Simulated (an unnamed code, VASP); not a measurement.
# Cross-check of MnSe between VASP and the unnamed code

Aim: how closely do two programs agree when they are given the same cell, functional and k mesh? The cell comes out of the VASP series on this material, whose earlier steps may have relaxed, scaled or displaced it; both programs get it as it stands.

Calculated with the unnamed code; plane waves, with VASP 6.6.1 beside it; relaxation of cell and atoms at r2SCAN.

## 1. The structure

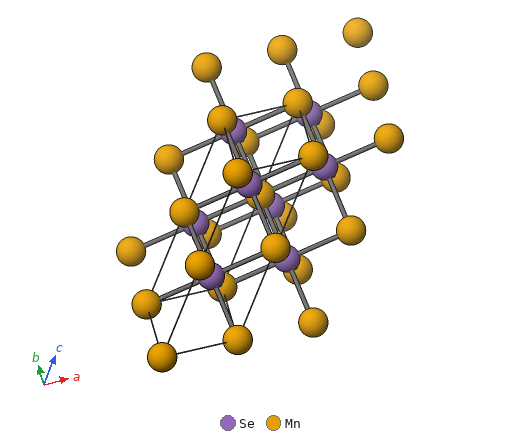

Start, viewed from a free direction; selenium purple, manganese orange. 2×2×1 cells are drawn. Bonds to atoms that aren't drawn are left out. Some periodic images of atoms are drawn too.

## 2. The unnamed code: relaxation of cell and atoms, r2SCAN

The unnamed code runs on its default PAW (the set named soft_2) files.

The relaxed volume is the usual yardstick between codes: its relative difference is about their pressure difference at one cell divided by the bulk modulus.

Input file input.yaml:

```yaml
crystal:
  lattice:
    - [0.0, 2.7097802577, 2.7097802577]
    - [2.7097802577, 0.0, 2.7097802577]
    - [5.4176517159, 5.4176517159, 0.0019087995]
  atoms:
    - { symbol: Se, position: [0.5, 0.5, 0.25] }
    - { symbol: Se, position: [0.5, 0.5, 0.75] }
    - { symbol: Mn, position: [0.0, 0.0, 0.0], spin: 4.0 }
    - { symbol: Mn, position: [0.0, 0.0, 0.5], spin: -4.0 }
hamiltonian:
  xc: r2scan
  pseudopotentials: { kind: paw }
magnetization:
  spin_polarized: true
kpoints:
  mp_grid: { grid: [8, 8, 8] }
scf:
  occupations: { method: gaussian, width: 0.03 }
relax:
  f_tol: 0.01
  max_steps: 60
  cell: { stress_tol: 0.05 }
output:
  forces: true
  stress: true
```

Launch:

```sh
> dft run input.yaml --threads 4 --pin off --max-ram 9216MiB --backend cpu --events-out ev --progress --plain --runs-dir out
```

Numbers of over 12 decimals in the logs are rounded to 6 here.

Output:

```text
Engine: dft, aarch64-unknown-linux-gnu
Pseudopotentials: kind: paw
Pseudopotential: Se, paw, valence charge 16, recommended cutoff 500 eV (meta_gga), Se.paw
Pseudopotential: Mn, paw, valence charge 15, recommended cutoff 500 eV (meta_gga), Mn.paw
Functional definition: r2SCAN
  parameter k0 = 0.174
  parameter k1 = 0.065
  parameter a1 = 4.9479
  exchange = r2scan_x(k0 = k0, k1 = k1, a1 = a1)
  correlation = r2scan_c
Crystal: 4 atoms, lattice volume = 79.549 Å³
Basis set: ecut = 500 eV, 1973 PW (Γ), exchange–correlation on 120×120×240 points (64 copies of the dense FFT grid, shifted against one another)
Bands: 42, of which v1, the nominal top of the filled ones, is band 31 counted from 1 (30 counted from 0)
Symmetry: 12 space group operations
Space group: R-3m (ITA 166), of the structure as read, at distance tolerance 4.3e-5 Å
Magnetic group: BNS 166.102 (UNI 1332), of the structure as read, at distance tolerance 4.3e-5 Å
k-points: 65 of 512
Non-local potential: Se, projectors of the file, l = 0: 2, l = 1: 2, l = 2: 3, l = 3: 1
Non-local potential: Mn, projectors of the file, l = 0: 3, l = 1: 2, l = 2: 3, l = 3: 1
PAW form: soft (Blöchl's): semilocal exchange-correlation on the pseudo side does not see the compensation charge
PAW frozen core: Se, regenerated for the run's functional (the file was generated under x = pbe(κ = 0.804, μ = 0.219515), c = pbe(β = 0.066725))
PAW frozen core: Mn, regenerated for the run's functional (the file was generated under x = pbe(κ = 0.804, μ = 0.219515), c = pbe(β = 0.066725))
PAW one-centre angular grid: Se, 590 points (default); XC on 160 Gauss nodes
PAW one-centre angular grid: Mn, 590 points (default); XC on 160 Gauss nodes
Initial density: superposition of atomic densities (chi_scale 0.1, normalization cell, long waves kept (reshape's long-wave potential 0.00 eV rms))
Starting moments: Σ|m| = 8 μB on 2 of 4 sites
Starting magnetic order: antiferromagnet; a translation exchanges its spin sublattices: spin-degenerate at every k-point
Initial wavefunctions: pseudopotential atomic-orbital guess
Functional: x = r2scan, c = r2scan; τ floored in thin density (d = 2e-4 eV/Å³)
SCF iter   1: F=—  HF=-18768.498452 eV  |F-HF|=—  |Δ(HF+E_count)|=         —  Δρ=8.06e-2 (↑8.06e-2 ↓8.06e-2)  dr2=1.45e1  dr2_τ=3.18e-2  dr2_m=1.32e0  M=0.000 μB ∫|m|=8.549 μB  β_m=0.30  ethr=3.10e-3  ⟨swp⟩=4.5  Hψ=9131  notcnv=0
Mixer restart at iter 1: flushing history
preconditioner: auto → Resta (q_TF=auto, 2.617 Å⁻¹)  ε∞=6.7  [insulator: Δε(μ)=0.035 eV  Ē_g=8.861 eV  σ=0.030 eV  W_gap=0.55  n_scr=28 (ndim 8)  ℏωp=21.2 eV  f_vac=0.000  D(μ)=0.91/eV (n_scr^D=2)  ε∞_Penn≈6.7]
spin=Collinear: Resta preconditioning applied to the charge; magnetization (m = ρ↑ − ρ↓) channel mixes plain (no charge-response kernel on spin).
SCF iter   2: F=—  HF=-18767.656389 eV  |F-HF|=—  |Δ(HF+E_count)|=   8.42e-1  Δρ=4.21e-2 (↑4.21e-2 ↓4.21e-2)  dr2=2.96e0  dr2_τ=3.54e-2  dr2_m=6.85e-1  M=0.000 μB ∫|m|=8.846 μB  β_m=0.30  ethr=3.10e-3  ⟨swp⟩=3.0  Hψ=6018  notcnv=0  defer=304  κ⁻¹=1.0e0(r=1)
SCF iter   3: F=—  HF=-18767.742732 eV  |F-HF|=—  |Δ(HF+E_count)|=   8.63e-2  Δρ=1.75e-2 (↑1.75e-2 ↓1.75e-2)  dr2=2.35e-1  dr2_τ=7.13e-3  dr2_m=1.49e-1  M=0.000 μB ∫|m|=9.012 μB  β_m=0.30  ethr=3.10e-3  ⟨swp⟩=2.9  Hψ=4302  notcnv=0  defer=302  κ⁻¹=1.5e-2(r=2)
SCF iter   4: F=—  HF=-18767.821732 eV  |F-HF|=—  |Δ(HF+E_count)|=         —  Δρ=9.22e-3 (↑9.22e-3 ↓9.22e-3)  dr2=5.86e-2  dr2_τ=1.86e-3  dr2_m=3.34e-2  M=0.000 μB ∫|m|=9.170 μB  β_m=0.30  ethr=3.78e-4  ⟨swp⟩=3.0  Hψ=4417  notcnv=0  defer=301
Mixer restart at iter 4: flushing history
SCF iter   5: F=—  HF=-18767.833205 eV  |F-HF|=—  |Δ(HF+E_count)|=   1.15e-2  Δρ=6.94e-3 (↑6.94e-3 ↓6.94e-3)  dr2=3.11e-2  dr2_τ=1.31e-3  dr2_m=2.15e-2  M=0.000 μB ∫|m|=9.187 μB  β_m=0.30  ethr=9.45e-5  ⟨swp⟩=2.2  Hψ=3705  notcnv=0  defer=296  κ⁻¹=1.0e0(r=1)
SCF iter   6: F=—  HF=-18767.857100 eV  |F-HF|=—  |Δ(HF+E_count)|=   2.39e-2  Δρ=1.62e-3 (↑1.62e-3 ↓1.62e-3)  dr2=2.82e-3  dr2_τ=6.76e-5  dr2_m=1.18e-3  M=0.000 μB ∫|m|=9.233 μB  β_m=0.30  ethr=5.02e-5  ⟨swp⟩=3.0  Hψ=5503  notcnv=0  defer=292  κ⁻¹=1.9e-2(r=2)
SCF iter   7: F=—  HF=-18767.856692 eV  |F-HF|=—  |Δ(HF+E_count)|=   4.08e-4  Δρ=6.14e-4 (↑6.14e-4 ↓6.14e-4)  dr2=1.02e-3  dr2_τ=1.01e-5  dr2_m=3.04e-5  M=0.000 μB ∫|m|=9.241 μB  β_m=0.30  ethr=4.55e-6  ⟨swp⟩=2.0  Hψ=5159  notcnv=0  defer=292  κ⁻¹=3.3e-3(r=3)
SCF iter   8: F=—  HF=-18767.856301 eV  |F-HF|=—  |Δ(HF+E_count)|=   3.90e-4  Δρ=4.58e-4 (↑4.58e-4 ↓4.58e-4)  dr2=4.21e-4  dr2_τ=4.32e-6  dr2_m=3.50e-5  M=0.000 μB ∫|m|=9.241 μB  β_m=0.30  ethr=1.65e-6  ⟨swp⟩=3.0  Hψ=4136  notcnv=0  defer=292  κ⁻¹=1.5e-3(r=4)
SCF iter   9: F=—  HF=-18767.856305 eV  |F-HF|=—  |Δ(HF+E_count)|=   3.83e-6  Δρ=1.14e-4 (↑1.14e-4 ↓1.14e-4)  dr2=2.93e-5  dr2_τ=2.75e-7  dr2_m=1.07e-6  M=0.000 μB ∫|m|=9.237 μB  β_m=0.30  ethr=6.80e-7  ⟨swp⟩=2.0  Hψ=5168  notcnv=0  defer=292  κ⁻¹=1.7e-5(r=5)
SCF iter  10: F=—  HF=-18767.856318 eV  |F-HF|=—  |Δ(HF+E_count)|=   1.29e-5  Δρ=6.61e-5 (↑6.61e-5 ↓6.61e-5)  dr2=1.15e-5  dr2_τ=8.64e-8  dr2_m=7.15e-7  M=0.000 μB ∫|m|=9.237 μB  β_m=0.30  ethr=4.73e-8  ⟨swp⟩=1.4  Hψ=2756  notcnv=0  defer=292  κ⁻¹=1.1e-5(r=6)
SCF iter  11: F=—  HF=-18767.856311 eV  |F-HF|=—  |Δ(HF+E_count)|=   7.27e-6  Δρ=4.23e-5 (↑4.23e-5 ↓4.23e-5)  dr2=1.55e-6  dr2_τ=1.54e-8  dr2_m=6.71e-7  M=0.000 μB ∫|m|=9.236 μB  β_m=0.30  ethr=1.85e-8  ⟨swp⟩=2.0  Hψ=4680  notcnv=0  defer=292  κ⁻¹=2.6e-6(r=7)
SCF iter  12: F=—  HF=-18767.856315 eV  |F-HF|=—  |Δ(HF+E_count)|=   4.58e-6  Δρ=9.67e-6 (↑9.67e-6 ↓9.67e-6)  dr2=1.81e-7  dr2_τ=3.25e-9  dr2_m=7.35e-9  M=0.000 μB ∫|m|=9.236 μB  β_m=0.30  ethr=2.50e-9  ⟨swp⟩=2.0  Hψ=4745  notcnv=0  defer=292  κ⁻¹=7.6e-8(r=8)
SCF iter  13: F=—  HF=-18767.856315 eV  |F-HF|=—  |Δ(HF+E_count)|=   1.48e-7  Δρ=5.42e-6 (↑5.42e-6 ↓5.42e-6)  dr2=5.61e-8  dr2_τ=1.62e-9  dr2_m=1.31e-9  M=0.000 μB ∫|m|=9.236 μB  β_m=0.30  ethr=2.92e-10  ⟨swp⟩=2.0  Hψ=3451  notcnv=0  defer=292  κ⁻¹=7.1e-8(r=8)
SCF iter  14: F=-18767.856315 eV  HF=-18767.856315 eV  |F-HF|=2.52e-9  |Δ(HF+E_count)|=   7.52e-8  Δρ=2.17e-6 (↑2.17e-6 ↓2.17e-6)  dr2=9.87e-9  dr2_τ=9.73e-11  dr2_m=7.62e-10  M=0.000 μB ∫|m|=9.236 μB  ethr=9.05e-11  ⟨swp⟩=2.0  Hψ=8764  notcnv=0
SCF 1 converged in 14 iterations: F = -18767.856315 eV  dr2 = 9.87e-9
  greatest PAW one-centre occupation: 1.005 electrons in one spin orbital (limit 2), on the Mn atom at site 3 (counted from 0), in its partial waves of l = 1
relax step   1: F+E_penalty+E_count = -18767.85631518 eV  Δ(F+E_penalty+E_count) = +0.000e0 eV  max|allowed force component| = 2.524e-29 eV/Å  Δτ_max = 0.0000 Å  P = +0.144 GPa  Ω = 79.549 Å³  (14 SCF iters, dr2 threshold 1.00e-7 eV, accepted)
[...]
relax step   2: F+E_penalty+E_count = -18767.85631619 eV  Δ(F+E_penalty+E_count) = -1.011e-6 eV  max|allowed force component| = 1.009e-28 eV/Å  Δτ_max = 0.0000 Å  P = -0.052 GPa  Ω = 79.763 Å³  energy of the carried Pulay correction = -9.285e-5 eV  (7 SCF iters, dr2 threshold 9.34e-8 eV, accepted)
[...]
relax step   3: F+E_penalty+E_count = -18767.85636423 eV  Δ(F+E_penalty+E_count) = -4.803e-5 eV  max|allowed force component| = 2.630e-30 eV/Å  Δτ_max = 0.0000 Å  P = -0.000 GPa  Ω = 79.706 Å³  energy of the carried Pulay correction = -6.824e-5 eV  (6 SCF iters, dr2 threshold 1.57e-8 eV, accepted)
[...]
relax step   4: F+E_penalty+E_count = -18767.85642814 eV  Δ(F+E_penalty+E_count) = -6.392e-5 eV  max|allowed force component| = 1.008e-28 eV/Å  Δτ_max = 0.0000 Å  P = +0.000 GPa  Ω = 79.706 Å³  stress off target by 4.29e-4 GPa  SCF on the basis re-selected at this cell (its energy is not comparable with the rows above)  (9 SCF iters)
basis re-selected at this cell: Δ(F+E_penalty+E_count) = -6.392e-5 eV, ΔP = +0.000 GPa vs the last step (what re-selecting the basis moved, of the pressure what is left beyond the Pulay correction that the steps carried, after the strain that the cell walked since its last selection, with what the two solves' SCF thresholds leave and, on support functions, any second-order correction that the steps lacked; it is no m [...]
SCF converged after 9 iterations
Stability not checked: this state was not tested for a lower state beside it, because the mixer in use, unlike msr1, does not test its closes by its own steps (another_mixer; see scf.mixing.algorithm and scf.lower_state_search)
Magnetization: 0.0000 μB (31.0000 up, 31.0000 down)
Absolute magnetization: 9.2456 μB (∫|ρ↑−ρ↓|, with the PAW one-centre terms)
Spin contamination: 4.8445 ħ² per cell (⟨S²⟩ above its minimum at these occupations)
Per-site moments (μB) at R_I (Å): [(-3.3978181411044243e-18, 1.118327), (3.6175003700773244e-18, 1.118327), (4.371174, 1.118327), (-4.371174, 1.118327)]
Free energy (F): -18767.856428 eV
Harris-Foulkes:  -18767.856428 eV  (|F-HF|=3.64e-12)
Internal energy: -18767.856428 eV  (E = F + TS)
E sigma→0 (E₀):  -18767.856428 eV
Fermi energy:    11.410988 eV
--- Per-component energies (eV) ---
  E_band       = -1345.910538
  E_kinetic    = 838.021137
  E_local      = -8787.285133  (includes V_loc(G=0)·N_el)
  E_nonlocal   = -679.206773
  E_hartree    = 4010.272503
  E_xc         = -411.279450
  E_vxc        = -526.268407  (∫ρ·V_xc dr)
  E_paw        = -6488.519685  (= ΣΔE_a)
  E_vpaw       = -243.178489  (= ΣTr[D̂ρ^β])
  E_aug_tail   = -0.000437  (compensation charges beyond the density's cutoff)
  E_vtau       = 31.462652  (kinetic-family band-sum trace: ∫τ·v_τ [+ j·A + Jᵃ·Aᵃ] dr)
  E_ewald      = -7245.762964
  E_core_change = -4.095627  (= ΣΔE_core)
  E_smearing   = -0.000000  (= −TS)
  E_closure    = -0.000000  (closes the sum)
  Σ components = -18767.856428   (vs F -18767.856428, Δ=0.00e0)
--- Forces (eV/Å), atoms counted from 1 ---
  atom   1  Se     0.00000000     0.00000000    -0.00000000
  atom   2  Se    -0.00000000    -0.00000000     0.00000000
  atom   3  Mn     0.00000000     0.00000000     0.00000000
  atom   4  Mn     0.00000000     0.00000000     0.00000000
  max |Σ_I F_I| component: 2.03e-28 eV/Å
--- Stress (GPa, compression-positive) ---
        0.000228      -0.000201       0.000201
       -0.000201       0.000228       0.000201
        0.000201       0.000201       0.000228
  P = ⅓ Tr σ = 0.0002 GPa (0.002 kbar)
--- Relaxed structure (3 steps of the walk, 3 accepted, 1 SCFs on fresh bases) ---
  F+E_penalty+E_count = -18767.85642814 eV   max|allowed force component| = 1.008e-28 eV/Å   (the final SCF, on the basis selected at the relaxed cell)
  cell:  # Å, volume = 79.7064 Å³
    - [4.336808689942018e-19, 2.713299, 2.713299]
    - [2.713299, 0.0, 2.713299]
    - [5.417781, 5.417781, 0.00881658]
  atoms:
    - { symbol: Se, position: [0.500000, 0.500000, 0.250000] }
    - { symbol: Se, position: [0.500000, 0.500000, 0.75] }
    - { symbol: Mn, position: [0, 0, 0] }
    - { symbol: Mn, position: [0, 0, 0.5] }
```

The job ended after 30 s (4 threads of Arm Neoverse V2, shared host; peak memory 0.92 GiB; 2 min of CPU time).

(Continued in part 2 of 2.)

[Lines on the potential files, build, host, timing and source positions are cut from VASP's logs without a mark.]

[Logs are printed without paths, hosts, clocks, repeated set-up lines and the standing remarks that a program may print on its own settings, such as how far it seeks lower states.]

[Hosts, paths, dates, database ids (printed as entryN), source tags and the programs' standing remarks are cut or masked in the printed files.]
